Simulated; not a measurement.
# Ti: a line through an energy map

How does the energy of Ti (Im-3m, No. 229; 1 atom in the cell) vary with volume per atom, at total spin moment of the cell, held fixed = 0.3 μB?

This is Ti in the bcc structure; at room conditions it is hcp.

Computed with an electronic-structure code (DFT PBE, scalar-relativistic, plane waves, PAW, unless a step's input says otherwise).

57 further runs of the same task are left out: 57 set aside as unsound or not needed.

## 1. The starting structure

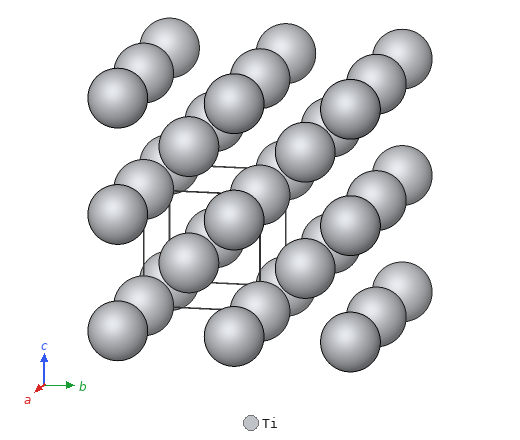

Start, viewed slightly off an axis; titanium light grey. 2×2×2 cells are drawn. Atoms on the faces are drawn again on the opposite ones. The cell drawn here is the conventional one.

Structure file:

```cif
data_structure
_symmetry_space_group_name_H-M 'Im-3m'
_symmetry_Int_Tables_number 229
_cell_length_a 3.2555
_cell_length_b 3.2555
_cell_length_c 3.2555
_cell_angle_alpha 90.000
_cell_angle_beta 90.000
_cell_angle_gamma 90.000
_cell_volume 34.50
loop_
_atom_site_label
_atom_site_type_symbol
_atom_site_symmetry_multiplicity
_atom_site_Wyckoff_symbol
_atom_site_fract_x
_atom_site_fract_y
_atom_site_fract_z
_atom_site_occupancy
Ti1 Ti 2 a 0.00000 0.00000 0.00000 1
```

This cell was relaxed beforehand with the same method: volume 17.25 Å³/atom, gap on the mesh none (metal).

## 2. The scan

The energy is mapped over volume and a fixed ferromagnetic moment.

The axes are (1) volume per atom: 9 values from 14.15 to 20.36 Å³; (2) total spin moment of the cell, held fixed: 11 values from 0.0 to 1.0 μB.

Nothing else is relaxed (shape and fractional coordinates fixed). Points are written as (first, second).

## 3. Grid point (14.15 Å³, 0.3 μB)

File input.yaml:

```yaml
crystal:
  lattice:
    - [-1.5235541254, 1.5235541254, 1.5235541254]
    - [1.5235541254, -1.5235541254, 1.5235541254]
    - [1.5235541254, 1.5235541254, -1.5235541254]
  atoms:
    - { symbol: Ti, position: [0.0, 0.0, 0.0], spin: 0.3 }
basis:
  ecutwfc: 520.0
kpoints:
  mp_grid: { grid: [22, 22, 22] }
hamiltonian:
  xc: pbe
scf:
  occupations: { method: gaussian, width: 0.15 }
  lower_state_search: "off"
output:
  forces: true
  stress: true
  eigenvalues: true
  populations: true
magnetization:
  spin_polarized: true
  initial_magnetization: 0.3
  spin_locking: { lock_magnetization: hard }
```

Command:

```bash
> dft run input.yaml --threads 1 --pin off --max-ram 2048MiB --backend cpu --events-out ev --progress --plain --runs-dir out
```

Output, shortened:

```text
Warning: output.stress: scf.convergence.dr2_threshold = 1e-7 eV (the SCF's general default) is looser than the 1e-10 eV advised for a printed stress (1e-10 eV for each atom of the cell: 1). What an SCF threshold leaves in a stress goes as its square root, and in the free energy as the [...]
Warning: RAYON_NUM_THREADS=1 ignored (pool sized by the plan → 1); use --threads N
[...]
Pseudopotentials: kind: paw
Pseudopotential: Ti, paw, valence charge 12, recommended cutoff 420 eV (normal), Ti.paw
Functional definition: PBE
[...]
Crystal: 1 atoms, lattice volume = 14.146 Å³
Basis set: ecut = 520 eV, 381 PW (Γ), exchange–correlation on 40×40×40 points (8 copies of the dense FFT grid, shifted against one another)
Bands: 11, of which v1, the nominal top of the filled ones, is band 6 counted from 1 (5 counted from 0)
Symmetry: 48 space group operations
Space group: Im-3m (ITA 229), of the structure as read, at distance tolerance 2.4e-5 Å
Magnetic group: BNS 229.140 (UNI 1642), of the structure as read, at distance tolerance 2.4e-5 Å
k-points: 328 of 10648
[...]
Starting moments: Σ|m| = 0.3 μB on 1 of 1 site
[...]
SCF iter   1: F=—  HF=-2499.419860 eV  |F-HF|=—  |Δ(HF+E_count)|=         —  Δρ=3.26e-2 (↑3.26e-2 ↓1.59e-2)  dr2=3.28e-1  dr2_m=1.15e-2  M=0.300 μB ∫|m|=0.300 μB  β_m=0.30  ethr=2.73e-3  ⟨swp⟩=1.0  Hψ=48799  notcnv=0
[...]
SCF iter   8: F=-2499.314106 eV  HF=-2499.314106 eV  |F-HF|=1.23e-11  |Δ(HF+E_count)|=   1.84e-9  Δρ=2.74e-7 (↑1.98e-7 ↓2.74e-7)  dr2=1.77e-12  dr2_m=6.88e-12  M=0.300 μB ∫|m|=0.300 μB  ethr=1.00e-12  ⟨swp⟩=1.0  Hψ=21182  notcnv=0
the search or the solves at the SCF's close seem to have found levels that the self-consistency loop had missed (the run counts 8). By its estimate they hold under 1e-12 electrons; where the run keeps them, the occupations were computed again with them
[...]
SCF converged after 8 iterations
Stability checked in part: among states of this total moment the steps that led to this state did not find it unstable. No probe was made; neither looks for a lower state of another moment (fixed_total_moment; see scf.lower_state_search)
Magnetization: 0.3000 μB (6.1500 up, 5.8500 down)
Absolute magnetization: 0.3000 μB (∫|ρ↑−ρ↓|, with the PAW one-centre terms)
Spin contamination: 0.0002 ħ² per cell (⟨S²⟩ above its minimum at these occupations)
Per-site moments (μB) at R_I (Å): [(0.2094384575745593, 1.0885351757255104)]
Free energy (F): -2499.314106 eV
[...]
E sigma→0 (E₀):  -2499.304251 eV
Entropy (-TS):   -0.019710 eV (-19.710 meV/atom)
Fermi energy:    16.620480 (↑ 16.677394, ↓ 16.563566) eV
[...]
--- Forces (eV/Å), atoms counted from 1 ---
  atom   1  Ti    -0.00000000    -0.00000000     0.00000000
[...]
--- Stress (GPa, compression-positive) ---
       29.554630       0.000000      -0.000000
       -0.000000      29.554630      -0.000000
       -0.000000      -0.000000      29.554630
  P = ⅓ Tr σ = 29.5546 GPa (295.546 kbar)
--- Band table (eV; the first three rows and the last of 656) ---
  k-point 0 ↑: bands = ["-39.5904", "-15.1293", "-15.1293", "-15.1293", "10.2679", "17.6537", "17.6537", "17.6537", "19.9732", "19.9732", "35.4075"]
[...]
--- Löwdin populations: 1 site ---
  site symbol       q [e]    m [muB]
     0     Ti     11.9117     0.2836
  spilling = 0.007358 (of n_electrons = 12.000000)
```

It took 6.5 s on 1 thread of AMD EPYC 9R14 (Zen 4), shared host; peak memory 0.44 GiB.

## 4. The run at (14.92 Å³, 0.3 μB)

Changes to input.yaml since step 3:

```diff
@@ -2,5 +2,5 @@
   lattice:
-    - [-1.5235541254, 1.5235541254, 1.5235541254]
-    - [1.5235541254, -1.5235541254, 1.5235541254]
-    - [1.5235541254, 1.5235541254, -1.5235541254]
+    - [-1.5509532811, 1.5509532811, 1.5509532811]
+    - [1.5509532811, -1.5509532811, 1.5509532811]
+    - [1.5509532811, 1.5509532811, -1.5509532811]
   atoms:
```

Command:

```bash
> dft run input.yaml --threads 1 --pin off --max-ram 2048MiB --backend cpu --events-out ev --progress --plain --runs-dir out
```

Output, shortened:

```text
[...]
SCF converged after 8 iterations
Stability checked in part: among states of this total moment the steps that led to this state did not find it unstable. No probe was made; neither looks for a lower state of another moment (fixed_total_moment; see scf.lower_state_search)
Magnetization: 0.3000 μB (6.1500 up, 5.8500 down)
Absolute magnetization: 0.3000 μB (∫|ρ↑−ρ↓|, with the PAW one-centre terms)
Spin contamination: 0.0002 ħ² per cell (⟨S²⟩ above its minimum at these occupations)
Per-site moments (μB) at R_I (Å): [(0.211677146210685, 1.1081110767502276)]
Free energy (F): -2499.433398 eV
[...]
E sigma→0 (E₀):  -2499.422647 eV
Entropy (-TS):   -0.021501 eV (-21.501 meV/atom)
Fermi energy:    15.648881 (↑ 15.693792, ↓ 15.603969) eV
[...]
--- Forces (eV/Å), atoms counted from 1 ---
  atom   1  Ti    -0.00000000    -0.00000000     0.00000000
[...]
--- Stress (GPa, compression-positive) ---
       19.958602       0.000000      -0.000000
        0.000000      19.958602       0.000000
       -0.000000      -0.000000      19.958602
  P = ⅓ Tr σ = 19.9586 GPa (199.586 kbar)
--- Band table (eV; the first three rows and the last of 656) ---
  k-point 0 ↑: bands = ["-40.6425", "-16.2907", "-16.2907", "-16.2907", "9.3539", "16.6453", "16.6453", "16.6453", "18.8277", "18.8277", "34.0446"]
[...]
--- Löwdin populations: 1 site ---
  site symbol       q [e]    m [muB]
     0     Ti     11.9021     0.2828
  spilling = 0.008158 (of n_electrons = 12.000000)
```

It took 6.6 s on 1 thread of AMD EPYC 9R14 (Zen 4), shared host; peak memory 0.45 GiB.

## 5. Point (15.70 Å³, 0.3 μB)

Changes to input.yaml since step 4:

```diff
@@ -2,5 +2,5 @@
   lattice:
-    - [-1.5509532811, 1.5509532811, 1.5509532811]
-    - [1.5509532811, -1.5509532811, 1.5509532811]
-    - [1.5509532811, 1.5509532811, -1.5509532811]
+    - [-1.5773836419, 1.5773836419, 1.5773836419]
+    - [1.5773836419, -1.5773836419, 1.5773836419]
+    - [1.5773836419, 1.5773836419, -1.5773836419]
   atoms:
```

Command:

```bash
> dft run input.yaml --threads 1 --pin off --max-ram 2048MiB --backend cpu --events-out ev --progress --plain --runs-dir out
```

Output, shortened:

```text
Warning: output.stress: scf.convergence.dr2_threshold = 1e-7 eV (the SCF's general default) is looser than the 1e-10 eV advised for a printed stress (1e-10 eV for each atom of the cell: 1). What an SCF threshold leaves in a stress goes as its square root, and in the free energy as the [...]
Warning: RAYON_NUM_THREADS=1 ignored (pool sized by the plan → 1); use --threads N
[...]
[... 3 set-up lines as earlier in the session ...]
[...]
Crystal: 1 atoms, lattice volume = 15.699 Å³
Basis set: ecut = 520 eV, 429 PW (Γ), exchange–correlation on 48×48×48 points (8 copies of the dense FFT grid, shifted against one another)
Bands: 11, of which v1, the nominal top of the filled ones, is band 6 counted from 1 (5 counted from 0)
[... 1 set-up line as earlier in the session ...]
Space group: Im-3m (ITA 229), of the structure as read, at distance tolerance 2.5e-5 Å
Magnetic group: BNS 229.140 (UNI 1642), of the structure as read, at distance tolerance 2.5e-5 Å
k-points: 328 of 10648
[...]
Magnetization: 0.3000 μB (6.1500 up, 5.8500 down)
Absolute magnetization: 0.3000 μB (∫|ρ↑−ρ↓|, with the PAW one-centre terms)
Spin contamination: 0.0003 ħ² per cell (⟨S²⟩ above its minimum at these occupations)
Per-site moments (μB) at R_I (Å): [(0.21382789220388002, 1.1269948019545182)]
Free energy (F): -2499.510389 eV
[...]
E sigma→0 (E₀):  -2499.498747 eV
Entropy (-TS):   -0.023285 eV (-23.285 meV/atom)
Fermi energy:    14.768838 (↑ 14.803508, ↓ 14.734168) eV
[...]
--- Forces (eV/Å), atoms counted from 1 ---
  atom   1  Ti    -0.00000000    -0.00000000     0.00000000
[...]
--- Stress (GPa, compression-positive) ---
       12.090721       0.000000      -0.000000
        0.000000      12.090721       0.000000
       -0.000000      -0.000000      12.090721
  P = ⅓ Tr σ = 12.0907 GPa (120.907 kbar)
--- Band table (eV; the first three rows and the last of 656) ---
  k-point 0 ↑: bands = ["-41.6111", "-17.3466", "-17.3466", "-17.3466", "8.5461", "15.7254", "15.7254", "15.7254", "17.7837", "17.7837", "32.7969"]
[...]
--- Löwdin populations: 1 site ---
  site symbol       q [e]    m [muB]
     0     Ti     11.8924     0.2820
  spilling = 0.008966 (of n_electrons = 12.000000)
```

It took 6.9 s on 1 thread of AMD EPYC 9R14 (Zen 4), shared host; peak memory 0.46 GiB.

## 6. Grid point (16.48 Å³, 0.3 μB)

Changes to input.yaml since step 5:

```diff
@@ -2,5 +2,5 @@
   lattice:
-    - [-1.5773836419, 1.5773836419, 1.5773836419]
-    - [1.5773836419, -1.5773836419, 1.5773836419]
-    - [1.5773836419, 1.5773836419, -1.5773836419]
+    - [-1.6029567722, 1.6029567722, 1.6029567722]
+    - [1.6029567722, -1.6029567722, 1.6029567722]
+    - [1.6029567722, 1.6029567722, -1.6029567722]
   atoms:
```

Command:

```bash
> dft run input.yaml --threads 1 --pin off --max-ram 2048MiB --backend cpu --events-out ev --progress --plain --runs-dir out
```

Output, shortened:

```text
[...]
SCF converged after 8 iterations
Stability checked in part: among states of this total moment the steps that led to this state did not find it unstable. No probe was made; neither looks for a lower state of another moment (fixed_total_moment; see scf.lower_state_search)
Magnetization: 0.3000 μB (6.1500 up, 5.8500 down)
Absolute magnetization: 0.3000 μB (∫|ρ↑−ρ↓|, with the PAW one-centre terms)
Spin contamination: 0.0004 ħ² per cell (⟨S²⟩ above its minimum at these occupations)
Per-site moments (μB) at R_I (Å): [(0.21584848423318895, 1.145266060862142)]
Free energy (F): -2499.552777 eV
[...]
E sigma→0 (E₀):  -2499.540271 eV
Entropy (-TS):   -0.025012 eV (-25.012 meV/atom)
Fermi energy:    13.966839 (↑ 13.992356, ↓ 13.941322) eV
[...]
--- Forces (eV/Å), atoms counted from 1 ---
  atom   1  Ti    -0.00000000    -0.00000000    -0.00000000
[...]
--- Stress (GPa, compression-positive) ---
        5.623463       0.000000      -0.000000
        0.000000       5.623463      -0.000000
        0.000000       0.000000       5.623463
  P = ⅓ Tr σ = 5.6235 GPa (56.235 kbar)
--- Band table (eV; the first three rows and the last of 656) ---
  k-point 0 ↑: bands = ["-42.5056", "-18.3114", "-18.3114", "-18.3114", "7.8263", "14.8822", "14.8822", "14.8822", "16.8274", "16.8274", "31.6485"]
[...]
--- Löwdin populations: 1 site ---
  site symbol       q [e]    m [muB]
     0     Ti     11.8827     0.2812
  spilling = 0.009778 (of n_electrons = 12.000000)
```

It took 7.1 s on 1 thread of AMD EPYC 9R14 (Zen 4), shared host; peak memory 0.46 GiB.

[end of part 1 of 2]
